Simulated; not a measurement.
**Molecular dynamics, with input and output: C₂H₈O₂Sn (part 1 of 2)**

System: C₂H₈O₂Sn, SMILES C[O][SnH2][O]C.
Method: RKS PBE-d3bjatm/def2-SVP.

The geometry comes from this level: PBE0-D4/def2-TZVP. Figures and captions count atoms from 1; the log counts them from 0 in places.

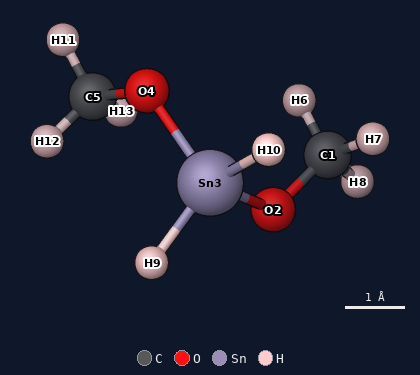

The structure as given in the input (ball-and-stick view, seen at an oblique angle; atoms are numbered from 1 in the order of the input). Sticks mark near contacts. Bond lengths as drawn: C–H 1.09 to 1.10 Å, C–O 1.41 Å, H–Sn 1.70 Å and O–Sn 1.96 Å.

Input file:
```yaml
crystal:
  periodic: [false, false, false]
  atoms:
    - {symbol: C, position_ang: [-1.295578, 0.449998, 1.676445]}
    - {symbol: O, position_ang: [-0.424278, 1.236242, 0.901486]}
    - {symbol: Sn, position_ang: [1.303292, 0.502220, 0.336327]}
    - {symbol: O, position_ang: [0.898560, -1.058858, -0.778105]}
    - {symbol: C, position_ang: [0.164229, -0.895349, -1.966361]}
    - {symbol: H, position_ang: [-1.621176, -0.456168, 1.149532]}
    - {symbol: H, position_ang: [-0.847399, 0.142468, 2.631806]}
    - {symbol: H, position_ang: [-2.184374, 1.046022, 1.903111]}
    - {symbol: H, position_ang: [1.998517, 1.742051, -0.596156]}
    - {symbol: H, position_ang: [2.145963, -0.141008, 1.665314]}
    - {symbol: H, position_ang: [0.062791, -1.874422, -2.443538]}
    - {symbol: H, position_ang: [0.663930, -0.225982, -2.680764]}
    - {symbol: H, position_ang: [-0.844077, -0.501814, -1.783999]}
basis:
  gaussian: {orbitals: def2-SVP}
hamiltonian: {xc: {name: PBE}, dispersion: d3bjatm}
md: {timestep: 1 fs, n_steps: 50, ensemble: nvt_nose_hoover, temperature: 1500, initial_velocities: maxwell_boltzmann, seed: 682}
```

Run on 4 threads of Intel Xeon, 15 GiB of memory available, shared host.

Launched with:
```bash
dft run in.yaml --threads 4 --pin off --events-out ev --progress --plain --max-ram 11315MiB
```

Output:
```
Functional definition: PBE
  name "PBE"
  cite "Perdew, Burke & Ernzerhof, Phys. Rev. Lett. 77, 3865 (1996) doi:10.1103/PhysRevLett.77.3865"
  parent pbe
  parameter kappa = 0.804
  parameter beta = 0.06672455060314922
  exchange = pbe_x(kappa = kappa, mu = beta*pi^2/3)
  correlation = pbe_c(beta = beta)
1357 factors; their error is unknown
mean field evaluation 1: about -12103.6096 eV, gradient 7.7e1 eV
mean field evaluation 2: about -11997.4630 eV, gradient 2.2e2 eV
mean field evaluation 4: about -12116.1248 eV, gradient 1.9e1 eV
mean field evaluation 8: about -12116.7713 eV, gradient 2.0e-1 eV
mean field evaluation 16: about -12116.7318 eV, gradient 7.5e-5 eV
mean field -12116.73180959 eV, -445.2816809865 hartree, gradient 4.3e-5 eV, S^2 0.000000; 0 other end points of the search recorded, 0 dependent functions left out
the calculation of the forces begins
reference -12116.73185266 eV, -445.2816825695 hartree; 29, 29 occupied and 93, 93 virtual orbitals, 1357 factors
md step     0: t =     0.00 fs  T =  1500.0 K  F+E_penalty+E_count = -12116.97639760 eV  E_kin = 2.132790 eV  conserved = -12114.84360762 eV  (28 SCF iters)
these checks for a lower state are left out or cut short: starts, cluster_reference, orbital_swaps, neighbouring_geometries, increment
1357 factors; their error is unknown
mean field -12116.54169263 eV, -445.2746943171 hartree, gradient 1.5e-5 eV, S^2 0.000000; 0 other end points of the search recorded, 0 dependent functions left out
the calculation of the forces begins
reference -12116.54173545 eV, -445.2746958908 hartree; 29, 29 occupied and 93, 93 virtual orbitals, 1357 factors
md step     1: t =     1.00 fs  T =  1374.9 K  F+E_penalty+E_count = -12116.78548366 eV  E_kin = 1.954854 eV  conserved = -12114.83063405 eV  (30 SCF iters, 3 dispersion substeps)
[... from here on the SCF iterations and repeated set-up lines of each step are left out, up to the last step ...]
md step     2: t =     2.00 fs  T =  1168.3 K  F+E_penalty+E_count = -12116.46637639 eV  E_kin = 1.661160 eV  conserved = -12114.80525559 eV  (30 SCF iters, 3 dispersion substeps)
md step     3: t =     3.00 fs  T =  1078.5 K  F+E_penalty+E_count = -12116.35147677 eV  E_kin = 1.533435 eV  conserved = -12114.81817971 eV  (30 SCF iters, 3 dispersion substeps)
md step     4: t =     4.00 fs  T =  1031.0 K  F+E_penalty+E_count = -12116.29368470 eV  E_kin = 1.465888 eV  conserved = -12114.82811164 eV  (30 SCF iters, 3 dispersion substeps)
md step     5: t =     5.00 fs  T =   918.8 K  F+E_penalty+E_count = -12116.12475214 eV  E_kin = 1.306346 eV  conserved = -12114.81897158 eV  (30 SCF iters, 3 dispersion substeps)
md step     6: t =     6.00 fs  T =   795.0 K  F+E_penalty+E_count = -12115.93981679 eV  E_kin = 1.130380 eV  conserved = -12114.81031615 eV  (29 SCF iters, 3 dispersion substeps)
md step     7: t =     7.00 fs  T =   742.2 K  F+E_penalty+E_count = -12115.86163637 eV  E_kin = 1.055237 eV  conserved = -12114.80766252 eV  (30 SCF iters, 3 dispersion substeps)
md step     8: t =     8.00 fs  T =   793.4 K  F+E_penalty+E_count = -12115.93503609 eV  E_kin = 1.128094 eV  conserved = -12114.80869937 eV  (29 SCF iters, 3 dispersion substeps)
md step     9: t =     9.00 fs  T =   940.2 K  F+E_penalty+E_count = -12116.14652246 eV  E_kin = 1.336821 eV  conserved = -12114.81213264 eV  (29 SCF iters, 3 dispersion substeps)
md step    10: t =    10.00 fs  T =  1141.1 K  F+E_penalty+E_count = -12116.43920253 eV  E_kin = 1.622525 eV  conserved = -12114.82002766 eV  (29 SCF iters, 3 dispersion substeps)
md step    11: t =    11.00 fs  T =  1308.4 K  F+E_penalty+E_count = -12116.68848194 eV  E_kin = 1.860308 eV  conserved = -12114.83268965 eV  (29 SCF iters, 3 dispersion substeps)
md step    12: t =    12.00 fs  T =  1320.8 K  F+E_penalty+E_count = -12116.71325058 eV  E_kin = 1.877972 eV  conserved = -12114.84109700 eV  (29 SCF iters, 3 dispersion substeps)
md step    13: t =    13.00 fs  T =  1132.9 K  F+E_penalty+E_count = -12116.42930264 eV  E_kin = 1.610837 eV  conserved = -12114.82554826 eV  (29 SCF iters, 3 dispersion substeps)
md step    14: t =    14.00 fs  T =   917.7 K  F+E_penalty+E_count = -12116.09741060 eV  E_kin = 1.304826 eV  conserved = -12114.80079504 eV  (29 SCF iters, 3 dispersion substeps)
md step    15: t =    15.00 fs  T =   868.4 K  F+E_penalty+E_count = -12116.04230820 eV  E_kin = 1.234774 eV  conserved = -12114.81682633 eV  (29 SCF iters, 3 dispersion substeps)
md step    16: t =    16.00 fs  T =   879.6 K  F+E_penalty+E_count = -12116.07010321 eV  E_kin = 1.250732 eV  conserved = -12114.82982636 eV  (30 SCF iters, 3 dispersion substeps)
md step    17: t =    17.00 fs  T =   810.0 K  F+E_penalty+E_count = -12115.96353240 eV  E_kin = 1.151645 eV  conserved = -12114.82356889 eV  (31 SCF iters, 3 dispersion substeps)
md step    18: t =    18.00 fs  T =   684.6 K  F+E_penalty+E_count = -12115.77630390 eV  E_kin = 0.973422 eV  conserved = -12114.81574770 eV  (30 SCF iters, 3 dispersion substeps)
md step    19: t =    19.00 fs  T =   579.7 K  F+E_penalty+E_count = -12115.62100601 eV  E_kin = 0.824294 eV  conserved = -12114.81067861 eV  (32 SCF iters, 3 dispersion substeps)
md step    20: t =    20.00 fs  T =   551.7 K  F+E_penalty+E_count = -12115.57789592 eV  E_kin = 0.784498 eV  conserved = -12114.80845035 eV  (31 SCF iters, 3 dispersion substeps)
md step    21: t =    21.00 fs  T =   619.5 K  F+E_penalty+E_count = -12115.67723616 eV  E_kin = 0.880782 eV  conserved = -12114.81273845 eV  (32 SCF iters, 3 dispersion substeps)
md step    22: t =    22.00 fs  T =   731.1 K  F+E_penalty+E_count = -12115.84704847 eV  E_kin = 1.039536 eV  conserved = -12114.82533351 eV  (33 SCF iters, 3 dispersion substeps)
md step    23: t =    23.00 fs  T =   764.1 K  F+E_penalty+E_count = -12115.90299450 eV  E_kin = 1.086423 eV  conserved = -12114.83620602 eV  (32 SCF iters, 3 dispersion substeps)
md step    24: t =    24.00 fs  T =   645.3 K  F+E_penalty+E_count = -12115.71896075 eV  E_kin = 0.917556 eV  conserved = -12114.82285131 eV  (32 SCF iters, 3 dispersion substeps)
md step    25: t =    25.00 fs  T =   524.8 K  F+E_penalty+E_count = -12115.52132782 eV  E_kin = 0.746142 eV  conserved = -12114.79823324 eV  (32 SCF iters, 3 dispersion substeps)
md step    26: t =    26.00 fs  T =   585.9 K  F+E_penalty+E_count = -12115.62536555 eV  E_kin = 0.833058 eV  conserved = -12114.81698294 eV  (31 SCF iters, 3 dispersion substeps)
md step    27: t =    27.00 fs  T =   701.5 K  F+E_penalty+E_count = -12115.80206138 eV  E_kin = 0.997468 eV  conserved = -12114.83127207 eV  (32 SCF iters, 3 dispersion substeps)
md step    28: t =    28.00 fs  T =   716.0 K  F+E_penalty+E_count = -12115.81288752 eV  E_kin = 1.018078 eV  conserved = -12114.82380601 eV  (31 SCF iters, 3 dispersion substeps)
md step    29: t =    29.00 fs  T =   660.8 K  F+E_penalty+E_count = -12115.72389433 eV  E_kin = 0.939504 eV  conserved = -12114.81574574 eV  (31 SCF iters, 3 dispersion substeps)
md step    30: t =    30.00 fs  T =   614.8 K  F+E_penalty+E_count = -12115.65208797 eV  E_kin = 0.874140 eV  conserved = -12114.81159579 eV  (31 SCF iters, 3 dispersion substeps)
md step    31: t =    31.00 fs  T =   629.8 K  F+E_penalty+E_count = -12115.66892219 eV  E_kin = 0.895495 eV  conserved = -12114.80942366 eV  (32 SCF iters, 3 dispersion substeps)
md step    32: t =    32.00 fs  T =   730.3 K  F+E_penalty+E_count = -12115.81057073 eV  E_kin = 1.038442 eV  conserved = -12114.81081070 eV  (31 SCF iters, 3 dispersion substeps)
md step    33: t =    33.00 fs  T =   897.0 K  F+E_penalty+E_count = -12116.05227042 eV  E_kin = 1.275423 eV  conserved = -12114.81886986 eV  (31 SCF iters, 3 dispersion substeps)
md step    34: t =    34.00 fs  T =  1045.2 K  F+E_penalty+E_count = -12116.27119541 eV  E_kin = 1.486133 eV  conserved = -12114.83119182 eV  (29 SCF iters, 3 dispersion substeps)
md step    35: t =    35.00 fs  T =  1061.3 K  F+E_penalty+E_count = -12116.29498149 eV  E_kin = 1.509014 eV  conserved = -12114.83665760 eV  (29 SCF iters, 3 dispersion substeps)
md step    36: t =    36.00 fs  T =   929.5 K  F+E_penalty+E_count = -12116.08496985 eV  E_kin = 1.321651 eV  conserved = -12114.81841511 eV  (29 SCF iters, 3 dispersion substeps)
md step    37: t =    37.00 fs  T =   821.9 K  F+E_penalty+E_count = -12115.91624597 eV  E_kin = 1.168657 eV  conserved = -12114.80666776 eV  (29 SCF iters, 3 dispersion substeps)
md step    38: t =    38.00 fs  T =   825.9 K  F+E_penalty+E_count = -12115.93790137 eV  E_kin = 1.174255 eV  conserved = -12114.82658834 eV  (30 SCF iters, 3 dispersion substeps)
md step    39: t =    39.00 fs  T =   794.4 K  F+E_penalty+E_count = -12115.89125761 eV  E_kin = 1.129550 eV  conserved = -12114.82856327 eV  (29 SCF iters, 3 dispersion substeps)
md step    40: t =    40.00 fs  T =   672.3 K  F+E_penalty+E_count = -12115.70234331 eV  E_kin = 0.955907 eV  conserved = -12114.81694267 eV  (30 SCF iters, 3 dispersion substeps)
md step    41: t =    41.00 fs  T =   549.6 K  F+E_penalty+E_count = -12115.51619923 eV  E_kin = 0.781390 eV  conserved = -12114.80846178 eV  (30 SCF iters, 3 dispersion substeps)
md step    42: t =    42.00 fs  T =   515.4 K  F+E_penalty+E_count = -12115.46163681 eV  E_kin = 0.732800 eV  conserved = -12114.80533566 eV  (30 SCF iters, 3 dispersion substeps)
md step    43: t =    43.00 fs  T =   607.8 K  F+E_penalty+E_count = -12115.59127080 eV  E_kin = 0.864275 eV  conserved = -12114.80661158 eV  (30 SCF iters, 3 dispersion substeps)
md step    44: t =    44.00 fs  T =   812.5 K  F+E_penalty+E_count = -12115.88486505 eV  E_kin = 1.155314 eV  conserved = -12114.81324065 eV  (30 SCF iters, 3 dispersion substeps)
md step    45: t =    45.00 fs  T =  1055.5 K  F+E_penalty+E_count = -12116.23689589 eV  E_kin = 1.500750 eV  conserved = -12114.82532682 eV  (30 SCF iters, 3 dispersion substeps)
md step    46: t =    46.00 fs  T =  1211.8 K  F+E_penalty+E_count = -12116.46480475 eV  E_kin = 1.723064 eV  conserved = -12114.83770285 eV  (30 SCF iters, 3 dispersion substeps)
md step    47: t =    47.00 fs  T =  1174.8 K  F+E_penalty+E_count = -12116.40334111 eV  E_kin = 1.670427 eV  conserved = -12114.83610335 eV  (31 SCF iters, 3 dispersion substeps)
md step    48: t =    48.00 fs  T =  1003.1 K  F+E_penalty+E_count = -12116.12648494 eV  E_kin = 1.426292 eV  conserved = -12114.81006544 eV  (29 SCF iters, 3 dispersion substeps)
md step    49: t =    49.00 fs  T =   910.5 K  F+E_penalty+E_count = -12115.99147495 eV  E_kin = 1.294543 eV  conserved = -12114.81278163 eV  (29 SCF iters, 3 dispersion substeps)
these checks for a lower state are left out or cut short: starts, cluster_reference, orbital_swaps, neighbouring_geometries, increment
1357 factors; their error is unknown
mean field -12115.74661507 eV, -445.2454757557 hartree, gradient 2.6e-5 eV, S^2 0.000000; 0 other end points of the search recorded, 0 dependent functions left out
the calculation of the forces begins
reference -12115.74665997 eV, -445.2454774060 hartree; 29, 29 occupied and 93, 93 virtual orbitals, 1357 factors
1357 factors; their error is unknown
mean field evaluation 416: about -12111.5953 eV, gradient 4.1e1 eV
mean field -12115.74661507 eV, -445.2454757557 hartree, gradient 2.6e-5 eV, S^2 0.000000; 1 other end points of the search recorded, 0 dependent functions left out
the calculation of the forces begins
reference -12115.74665997 eV, -445.2454774060 hartree; 29, 29 occupied and 93, 93 virtual orbitals, 1357 factors
md step    50: t =    50.00 fs  T =   887.8 K  F+E_penalty+E_count = -12115.97299257 eV  E_kin = 1.262365 eV  conserved = -12114.83220962 eV  (30 SCF iters, 3 dispersion substeps)
```
